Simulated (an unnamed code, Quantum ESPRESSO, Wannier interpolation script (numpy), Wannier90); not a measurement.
## BaAlGe: intrinsic spin Hall effect

Wanted: a Wannier model of BaAlGe with spin–orbit coupling and its spin Hall conductivity.

Program: the unnamed code. Level of theory: PBE, plane waves, spinors with spin–orbit coupling; Wannier interpolation. Results are calculated unless marked as measured.

### 1. Set-up

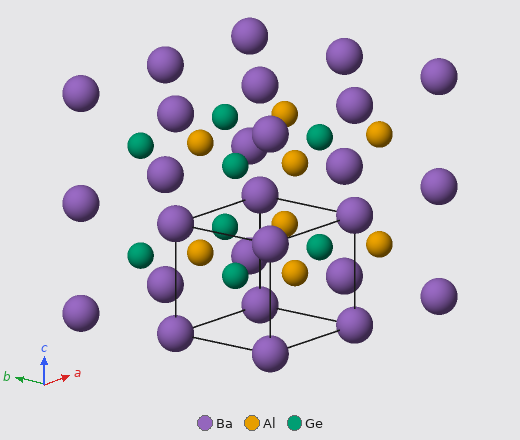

The cell as given, from a free direction (barium purple, aluminium orange, germanium teal). 2×2×2 cells are drawn. Some periodic images of atoms are drawn too.

The cell is taken from the Materials Project. The cell comes from a database of computed structures and need not be a phase that has been made.

### 2. Self-consistent run

Without spin–orbit coupling the spin Hall conductivity of a non-magnetic crystal vanishes, so the run uses two-component states. It also sets the energy scale for the windows of the Wannier step. A path through the zone is solved too, as a test for the model.

The input, input.yaml:

```yaml
crystal:
  lattice:
    - [4.3526167746, 0.0, 0.0]
    - [-2.1763083873, 3.7694766997, 0.0]
    - [0.0, 0.0, 5.2277673]
  atoms:
    - { symbol: Ba, position: [0.0, 0.0, 0.0] }
    - { symbol: Al, position: [0.66666667, 0.33333333, 0.5] }
    - { symbol: Ge, position: [0.33333333, 0.66666667, 0.5] }
kpoints:
  mp_grid: { grid: [6, 6, 4] }
  band_path:
    path:
      - [0.0, 0.0, 0.0]
      - [0.5, 0.0, 0.0]
      - [0.3333333333, 0.3333333333, 0.0]
      - [0.0, 0.0, 0.0]
      - [0.0, 0.0, 0.5]
      - [0.5, 0.0, 0.5]
    npoints: 15
scf:
  occupations: { method: fermi_dirac, width: 0.05 }
  n_extra_bands: 27
  max_iter: 120
hamiltonian:
  xc: pbe
  pseudopotentials: { kind: nc_fr }
magnetization:
  noncollinear: true
  spin_orbit: true
basis:
  ecutwfc: 850.0
output:
  write_bands: true
  eigenvalues: true
checkpoint:
  write: ck
```

The run is started by

```console
$ dft run input.yaml --threads 4 --pin off --max-ram 9216MiB --backend cpu --events-out ev --progress --plain --runs-dir out
```

Numbers of over 12 decimals in the logs are rounded to 6 here.

The program printed:

```text
Warning: basis.ecutwfc = 850 eV is below the records' recommended 1061.244064 eV, and the density's cutoff is lower with it unless basis.ecutrho_ratio is high enough to keep the records' density cutoff: compare with a run at a higher cutoff
scf.n_extra_bands = 27 over 27 filled bands (N_el = 27.0): the run solves 54 bands
Engine: dft, aarch64-unknown-linux-gnu
Pseudopotentials: kind: nc_fr
Pseudopotential: Ba, nc_fr, valence charge 10, recommended cutoff 770 eV (normal), Ba.nc_fr.paw (PseudoDojo's, or run here from an input of PseudoDojo's: the run reads no file of this project's for it)
Pseudopotential: Al, nc_fr, valence charge 3, recommended cutoff 544.227725 eV (normal), Al.nc_fr.paw (PseudoDojo's, or run here from an input of PseudoDojo's: the run reads no file of this project's for it)
Pseudopotential: Ge, nc_fr, valence charge 14, recommended cutoff 1061.244064 eV (normal), Ge.nc_fr.paw (PseudoDojo's, or run here from an input of PseudoDojo's: the run reads no file of this project's for it)
Functional definition: PBE
  parameter kappa = 0.804
  parameter beta = 0.066725
  exchange = pbe_x(kappa = kappa, mu = beta*pi^2/3)
  correlation = pbe_c(beta = beta)
non-collinear run that drives no moment, with spin-orbit: no starting moment large enough to seed its density (crystal.atoms[].spin), no starting occupations that ask for one, no magnetisation constraint and no magnetic field, so the semilocal B_xc is pinned to zero
Crystal: 3 atoms, lattice volume = 85.772 Å³
Basis set: ecut = 850 eV, 4831 PW (Γ)
Bands: 54, of which v1, the nominal top of the filled ones, is band 27 counted from 1 (26 counted from 0)
Symmetry: 12 space group operations + 12 with time reversal
Magnetic group: BNS 187.210 (UNI 1440), of the structure as read, at distance tolerance 4.4e-5 Å
k-points: 21 of 144 (time reversal used)
Projection manifold: j_resolved (fully-relativistic pseudo-atomic orbitals)
Non-local potential: Ba, projectors of the file, l = 0: 2, l = 1: 4, l = 2: 4, l = 3: 4
Non-local potential: Al, projectors of the file, l = 0: 2, l = 1: 4, l = 2: 4
Non-local potential: Ge, projectors of the file, l = 0: 2, l = 1: 4, l = 2: 4
Initial density: superposition of atomic densities (chi_scale 0.1, normalization cell, long waves kept (reshape's long-wave potential 0.00 eV rms))
Initial wavefunctions: pseudopotential atomic-orbital guess
Functional: x = pbe(κ = 0.804, μ = 0.219515), c = pbe(β = 0.066725)
SCF iter   1: F=—  HF=-3257.829821 eV  |F-HF|=—  |Δ(HF+E_count)|=         —  Δρ=4.47e-2  dr2=3.08e0  dr2_m=0.00e0 (ungated)  ethr=3.10e-3  |M|=0.00e0 ∫|m|=0.00e0 μB  |m|>n=0.0e0 m-floor=0.0e0 τ_xc=0.0e0  β_m=0.30  ⟨swp⟩=12.5  Hψ=10828  notcnv=0  defer=320
preconditioner: auto → Kerker (q_TF=auto, 2.250 Å⁻¹)  [metal: Δε(μ)=0.026 eV  Ē_g=12.417 eV  σ=0.050 eV  W_gap=0.13  n_scr=20 (ndim 8)  ℏωp=15.5 eV  f_vac=0.000  D(μ)=2.34/eV (n_scr^D=20)]
spin=Noncollinear: Kerker preconditioning applied to the charge; magnetization (m_x, m_y, m_z) channels mix plain (no charge-response kernel on spin).
SCF iter   2: F=—  HF=-3257.295534 eV  |F-HF|=—  |Δ(HF+E_count)|=   5.34e-1  Δρ=3.11e-2  dr2=1.64e0  dr2_m=0.00e0 (ungated)  ethr=3.10e-3  |M|=0.00e0 ∫|m|=0.00e0 μB  |m|>n=0.0e0 m-floor=0.0e0 τ_xc=0.0e0  β_m=0.65  ⟨swp⟩=1.7  Hψ=1380  notcnv=0  defer=364
SCF iter   3: F=—  HF=-3256.751913 eV  |F-HF|=—  |Δ(HF+E_count)|=   5.44e-1  Δρ=6.92e-3  dr2=5.48e-2  dr2_m=0.00e0 (ungated)  ethr=3.10e-3  |M|=0.00e0 ∫|m|=0.00e0 μB  |m|>n=0.0e0 m-floor=0.0e0 τ_xc=0.0e0  β_m=0.82  ⟨swp⟩=3.3  Hψ=1606  notcnv=0  defer=375
SCF iter   4: F=—  HF=-3256.739014 eV  |F-HF|=—  |Δ(HF+E_count)|=   1.29e-2  Δρ=2.82e-3  dr2=2.71e-3  dr2_m=0.00e0 (ungated)  ethr=2.03e-4  |M|=0.00e0 ∫|m|=0.00e0 μB  |m|>n=0.0e0 m-floor=0.0e0 τ_xc=0.0e0  β_m=0.84  ⟨swp⟩=4.4  Hψ=2126  notcnv=0  defer=410
SCF iter   5: F=—  HF=-3256.738718 eV  |F-HF|=—  |Δ(HF+E_count)|=   2.96e-4  Δρ=5.77e-4  dr2=4.94e-4  dr2_m=0.00e0 (ungated)  ethr=1.00e-5  |M|=0.00e0 ∫|m|=0.00e0 μB  |m|>n=0.0e0 m-floor=0.0e0 τ_xc=0.0e0  β_m=0.92  ⟨swp⟩=2.0  Hψ=947  notcnv=0  defer=410
SCF iter   6: F=—  HF=-3256.738804 eV  |F-HF|=—  |Δ(HF+E_count)|=   8.59e-5  Δρ=1.93e-4  dr2=5.42e-5  dr2_m=0.00e0 (ungated)  ethr=1.83e-6  |M|=0.00e0 ∫|m|=0.00e0 μB  |m|>n=0.0e0 m-floor=0.0e0 τ_xc=0.0e0  β_m=0.96  ⟨swp⟩=2.1  Hψ=914  notcnv=0  defer=410
SCF iter   7: F=—  HF=-3256.738777 eV  |F-HF|=—  |Δ(HF+E_count)|=   2.68e-5  Δρ=3.20e-5  dr2=1.47e-6  dr2_m=0.00e0 (ungated)  ethr=2.01e-7  |M|=0.00e0 ∫|m|=0.00e0 μB  |m|>n=0.0e0 m-floor=0.0e0 τ_xc=0.0e0  β_m=0.98  ⟨swp⟩=2.0  Hψ=976  notcnv=0  defer=410
SCF iter   8: F=-3256.738778 eV  HF=-3256.738778 eV  |F-HF|=1.75e-8  |Δ(HF+E_count)|=   5.10e-7  Δρ=7.82e-6  dr2=7.96e-8  dr2_m=0.00e0 (ungated)  ethr=3.70e-10  |M|=0.00e0 ∫|m|=0.00e0 μB  |m|>n=0.0e0 m-floor=0.0e0 τ_xc=0.0e0  ⟨swp⟩=21.8  Hψ=11329  notcnv=0
SCF 1 converged in 8 iterations: F = -3256.738778 eV  dr2 = 7.96e-8
NSCF: frozen V_eff on 76 k-points
SCF converged after 8 iterations
Magnetization: |M| = 0.0000 μB,  M = (+0.0000, +0.0000, +0.0000) μB
Absolute magnetization: 0.0000 μB (∫|m|)
  site 0: m = (+0.0000, +0.0000, +0.0000) μB, |m| = 0.0000 μB  (R = 1.50 Å)
  site 1: m = (+0.0000, +0.0000, +0.0000) μB, |m| = 0.0000 μB  (R = 1.04 Å)
  site 2: m = (+0.0000, +0.0000, +0.0000) μB, |m| = 0.0000 μB  (R = 1.04 Å)
Free energy (F): -3256.738778 eV
Harris-Foulkes:  -3256.738778 eV  (|F-HF|=1.75e-8)
Internal energy: -3256.722495 eV  (E = F + TS)
E sigma→0 (E₀):  -3256.730636 eV
Entropy (-TS):   -0.016283 eV (-5.428 meV/atom)
Fermi energy:    8.277261 eV
--- Per-component energies (eV) ---
  E_band       = -186.438527
  E_kinetic    = 2021.904057
  E_local      = -2438.996821  (includes V_loc(G=0)·N_el)
  E_nonlocal   = -1163.840686
  E_hartree    = 980.690565
  E_xc         = -801.945760
  E_vxc        = -566.893713  (∫ρ·V_xc dr)
  E_ewald      = -1854.533850
  E_smearing   = -0.016283  (= −TS)
  E_closure    = 0.000000  (closes the sum)
  Σ components = -3256.738778   (vs F -3256.738778, Δ=0.00e0)
--- Band table (eV; the first three rows and the last of 21) ---
  k-point 0: bands = [... 23 lower, 7.2248, 7.3092, 7.3092, 7.7624, 7.7624, 8.6784, 8.6784, 11.0676, ... 23 higher]
  k-point 1: bands = [... 23 lower, 7.3245, 7.4295, 7.4325, 8.5940, 8.5940, 9.3625, 9.3625, 10.2969, ... 23 higher]
  k-point 2: bands = [... 23 lower, 7.4493, 7.5712, 7.5712, 8.8760, 8.8760, 9.9359, 9.9359, 9.9660, ... 23 higher]
  k-point 20: bands = [... 23 lower, 5.4149, 7.2736, 7.4127, 7.9976, 8.1484, 11.2035, 11.2072, 11.6241, ... 23 higher]
```

Elapsed: 65 s, on 4 threads of Arm Neoverse V1, shared host; peak memory 1.4 GiB; 4.3 min of CPU time.

This step gave:

| Item | Value |
| --- | --- |
| Fermi energy | 8.277 eV |

The run, held to time reversal, converged; its Fermi energy lies at 8.28 eV on this program's zero.

The cutoff lies under the one recommended for these potentials, to save time; total energies need not be converged at it.

### 3. Wannier functions

The dense sums are done on a tight-binding model made from this coarse mesh. The frozen window covers the Fermi energy, where the model has to be best; the outer window reaches high to give the trial orbitals states to project on.

Trial orbitals: Ba 6s, Ba 6p, Ba 5d, Al 3s, Al 3p, Ge 4s and Ge 4p (34 spinor functions). The windows are counted from the Fermi energy of the run before: outer to 26.6 eV above it, frozen to 3.0 eV.

input.yaml, the sections that differ from step 2:

```yaml
kpoints:
  mp_grid: { grid: [6, 6, 4] }
checkpoint:
  read: ck
  post_process_only: true
output:
  wannier:
    kmesh: [4, 4, 3]
    projections:
      - { species: Ba, l: s, shell: 6 }
      - { species: Ba, l: p, shell: 6 }
      - { species: Ba, l: d, shell: 5 }
      - { species: Al, l: s, shell: 3 }
      - { species: Al, l: p, shell: 3 }
      - { species: Ge, l: s, shell: 4 }
      - { species: Ge, l: p, shell: 4 }
    seedname: w
    disentanglement: { window: [-1.63, 34.89], frozen_window: [-1.63, 11.28] }
# crystal, scf, hamiltonian, magnetization, basis: as in step 2
```

The program printed:

```text
[...]
Ba: the file doesn't list 5d, so it is added from the neutral free atom
Ba: the file doesn't list 6p, so it is added from the neutral free atom
[...]
Crystal: 3 atoms, lattice volume = 85.772 Å³
Basis set: ecut = 850 eV, 4831 PW (Γ)
Bands: 54, of which v1, the nominal top of the filled ones, is band 27 counted from 1 (26 counted from 0)
[... 1 set-up line left out ...]
[...]
k-points: 21 of 144 (time reversal used)
Projection manifold: j_resolved (fully-relativistic pseudo-atomic orbitals)
[...]
Stability of the state it starts from, as read at its close in the noncollinear treatment: not read negative (Ritz values of 1 − χ₀K, real part plus size of imaginary part, from 1.1 to 1.2, by its mixing steps under the symmetry group of the SCF that read it)
[...]
NSCF: frozen V_eff on 21 k-points
SCF 1: post-processed at a frozen density
[...]
the Wannier pass solved 11 of the 48 points of its mesh, and has the states at the others by symmetry: states obtained by the crystal's operations at points that were solved too leave a residual of 1.19e-13 eV (read by the count's bands and the next), within 8.33e-6 eV
[...]
post-processed at a frozen density (a non-self-consistent diagonalisation pass)
Frozen density: held to its close (this run's Kohn–Sham map moves it by 1.003 times the closing residual that it is held to, a close tighter than 2.5e-8 e/Å³ being held as that figure; up to 4 times is held)
Magnetization: |M| = 0.0000 μB,  M = (+0.0000, +0.0000, +0.0000) μB
Absolute magnetization: 0.0000 μB (∫|m|)
  site 0: m = (+0.0000, +0.0000, +0.0000) μB, |m| = 0.0000 μB  (R = 1.50 Å)
  site 1: m = (+0.0000, +0.0000, +0.0000) μB, |m| = 0.0000 μB  (R = 1.04 Å)
  site 2: m = (+0.0000, +0.0000, +0.0000) μB, |m| = 0.0000 μB  (R = 1.04 Å)
Free energy (F): -3256.738778 eV
[...]
Internal energy: -3256.722495 eV  (E = F + TS)
E sigma→0 (E₀):  -3256.730636 eV
Entropy (-TS):   -0.016283 eV (-5.428 meV/atom)
Fermi energy:    8.277261 eV
[...]
--- Band table (eV; the first three rows and the last of 21) ---
  k-point 0: bands = [... 23 lower, 7.2248, 7.3092, 7.3092, 7.7624, 7.7624, 8.6784, 8.6784, 11.0676, ... 23 higher]
  k-point 1: bands = [... 23 lower, 7.3245, 7.4295, 7.4325, 8.5940, 8.5940, 9.3625, 9.3625, 10.2969, ... 23 higher]
  k-point 2: bands = [... 23 lower, 7.4493, 7.5712, 7.5712, 8.8760, 8.8760, 9.9359, 9.9359, 9.9660, ... 23 higher]
  k-point 20: bands = [... 23 lower, 5.4149, 7.2736, 7.4127, 7.9976, 8.1484, 11.2035, 11.2072, 11.6241, ... 23 higher]
```

Wall time 99 s (4 threads); peak memory 1.5 GiB.

The run warns that some states missed the solver's threshold; the test on the path below shows whether that reached the model.

The run wrote the overlaps, projections and energies for the next step.

### 4. Sums over the zone

The spin Berry curvature peaks sharply where spin–orbit coupling splits states near the Fermi energy, so the sum is repeated on finer meshes, and a temperature smooths the occupation step.

A script picks the subspace from the projections, lowers the spread by a short descent, and takes spin and orbital operators from the orthonormalised projections. Pairs of states closer than 0.02 eV are damped in the spin and orbital sums (the key broadening serves the optics alone). Meshes are rounded to multiples of the Wannier mesh, and the results are averaged over the point group, which imposes its zeros and equalities. The tops of the windows are set anew from the energies on the Wannier mesh. 

The input, berry.in:

```
seed = w
model = projections
fermi_energy = 8.27726
temperature = 100
threads = 4
electrons = 9
meshes = 24 24 18  56 56 42  84 84 63
reduce_mesh = true
outer_window = -1.63 33.82
frozen_window = -1.63 11.28
subspace_iterations = 15
spread_steps = 150
start = atomic
broadening = 0.05
plane = -0.5 -0.0 -0.5  1 0 0  0 0 1
plane_points = 61
node_window = 0.2
node_mesh = 14
bands_file = bands.tsv
path = 0 0 0  0.5 -0 0  0.33333333 0.33333333 0  0 0 0  0 0 0.5  0.5 -0 0.5
check_window = 1.5
```

The run is started by

```console
$ python berry.py berry.in
```

The program printed:

```text
Wannier interpolation of Berry-phase quantities

 bands 116, functions 34, k-points 48 (4 4 3), neighbours 8
 states in the outer window: 88 to 96; frozen: 12 to 20
 subspace: Omega_I = 55.9763 A^2 after 15 iterations; least singular value of the projections 4.83e-02; spread descent 150 steps; share on the trial orbitals 0.9772
 total spread 70.5439 A^2
   n      centre (A)                     spread (A^2)
   1   -0.3861    0.9680    0.0007     2.5291
   2   -0.3783    0.9713   -0.0007     2.5258
   3    0.0039    0.0134   -1.3985     2.3746
   4    0.0036    0.0139    1.3979     2.3773
   5    0.8374    0.6729    0.0005     2.5356
   6    0.8426    0.6666   -0.0009     2.5397
[...]
sums are averaged over 24 operations of the point group (12 with time reversal)
 Fermi level of the model for 9 electrons at 100 K: 8.3272 eV (+50 meV from the typed one)

 bands on the path within 1.5 eV of the Fermi level: miss against the run's own, r.m.s. 51.6 meV, largest 179 meV (813 levels)
 model ready after 18 s

 anomalous Hall conductivity at the Fermi level (S/cm)
   mesh            T = 0: yz          zx          xy    |  T: yz          zx          xy       seconds   points summed
   24   24   18          0.0         0.0         0.0  |         0.0         0.0         0.0       6.9     10368
   56   56   42          0.0         0.0         0.0  |         0.0         0.0         0.0       6.1      9216
   84   84   63          0.0         0.0         0.0  |         0.0         0.0         0.0      17.3     25344
 mesh 24 24 18: spin Hall z:xy x:yz y:zx     -57.9     -89.8    -208.3; orbital     299.1     977.7     388.9; Nernst   0.000   0.000   0.000
 mesh 56 56 42: spin Hall z:xy x:yz y:zx     -60.4    -106.9    -140.8; orbital     291.6     979.6     382.4; Nernst   0.000   0.000   0.000
 mesh 84 84 63: spin Hall z:xy x:yz y:zx     -56.8    -132.2    -146.7; orbital     292.1     978.6     382.7; Nernst   0.000   0.000   0.000
 largest part removed by the averaging on the shifted mesh 24 24 18 (noise of model and mesh): ahc 1, shc 22, ohc 9

 at the Fermi level, T = 100 K: states below 9.000, density of states 1.710 /eV a cell
[...]
plasma energies xx yy zz (eV):    3.399    3.399    2.551
[...]
spin Hall conductivity ((hbar/e) S/cm); rows current, columns field
   x         0.0        0.0        0.0
             0.0        0.0     -132.2
             0.0      146.7        0.0
   y         0.0        0.0      132.2
             0.0        0.0        0.0
          -146.7        0.0        0.0
   z         0.0      -56.8        0.0
            56.8        0.0        0.0
             0.0        0.0        0.0
 orbital (atom-centred) Hall conductivity ((hbar/e) S/cm); rows current, columns field
   x         0.0        0.0        0.0
             0.0        0.0      978.6
             0.0     -382.7        0.0
   y         0.0        0.0     -978.6
             0.0        0.0        0.0
           382.7        0.0        0.0
   z         0.0      292.1        0.0
          -292.1        0.0        0.0
             0.0        0.0        0.0
[...]
curvature map on 61 x 61 points: largest |Omega| x y z (A^2)       17.3       16.4        5.6

 touching points of neighbouring bands within 0.2 eV: 10 found (5 s; the search isn't exhaustive)
    k (fractional)              lower band  E-EF (eV)  Chern number
   0.0198   0.3326   0.4984        9      -0.024 line or unresolved
  -0.2854  -0.0559   0.4950        9       0.116 line or unresolved
  -0.2968   0.0019   0.0024        9      -0.014 line or unresolved
   0.1117  -0.1179  -0.0023        9      -0.162 line or unresolved
  -0.1194   0.1195  -0.0011        9      -0.146 line or unresolved
   0.2500  -0.2500   0.0000        9       0.118 line or unresolved
  -0.2500   0.2500   0.0000        9       0.118 line or unresolved
   0.0001  -0.2390   0.0001        9       0.134 line or unresolved
   0.0000  -0.2500   0.0000        9       0.118 line or unresolved
  -0.0008   0.2686  -0.0004        9       0.075 line or unresolved

 done after 59 s
```

Run time: 59 s. Hardware: 4 threads; peak memory 0.43 GiB; 2.7 min of CPU time.

The model misses the run's bands near the Fermi energy by more than 50 meV r.m.s. or 400 meV, so its sums are not taken as properties.

Numbers from this step:

```
least singular value of the projections            : 0.04830
miss along the path near the Fermi energy, r.m.s.  : 0.05161 eV
miss along the path near the Fermi energy, largest : 0.1787 eV
```

### 5. Summary of results

* Hall conductivities: none obtained

**Reading.** No Hall value is taken from this chain: the model missed its limits, as told above.

[Logs and program files are shortened in this print: banners, set-up blocks, solver, clock and traceback lines can be left out without a mark of their own.]

[Logs are printed without paths, hosts, clocks, repeated set-up lines and the standing remarks that a program may print on its own settings, such as how far it seeks lower states.]

[Hosts, paths, dates, database ids (printed as entryN), source tags and the programs' standing remarks are cut or masked in the printed files.]

[Where a cell is said to come from a database of computed structures, the database is the Materials Project.]

[Lattice constants of own cells that a recipe calls measured were typed without a cited source.]

[This study's Quantum ESPRESSO runs used version 7.5.]
